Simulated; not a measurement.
# Simulated emission lines of Cs₂NaScF₆

Cs₂NaScF₆, cubic, space group Fm3̄m (No. 225), a = 8.993 Å. Computed with LDA (a plane-wave cutoff of 420 eV and 6 × 6 × 6 k-points); the density of states was taken on 8 × 8 × 8 k-points. Each emission line was made from the density of states around the emitting atom, broadened by 0.3 eV (Gaussian, full width), by the core hole's lifetime and by 0.03 eV more for each eV of depth, for the lifetime of the hole that is left in the band, without transition matrix elements; energies count from the valence-band top, not from the core level.

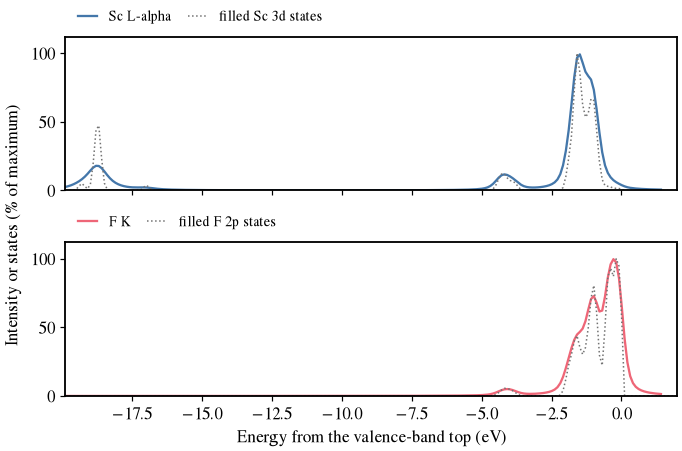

Maxima of at least 15 % of a line's height: Sc L-alpha at −18.8 eV (18 %) and −1.5 eV (100 %); F K at −1.0 eV (73 %) and −0.3 eV (100 %). Each line shows only some of the states around its own atom: Sc L-alpha the d states of Sc; F K the p states of F.

The run says nothing on whether this crystal structure is the stable one.

Cost of the run (SCF, states at listed k-points, bands and DOS, LDA, Cs2NaScF6, 10 atoms, k-mesh 6×6×6, cutoff 420 eV, dense mesh 8×8×8): 10 s of wall time on 4 threads of Intel Xeon Platinum 8488C (Sapphire Rapids), shared host.
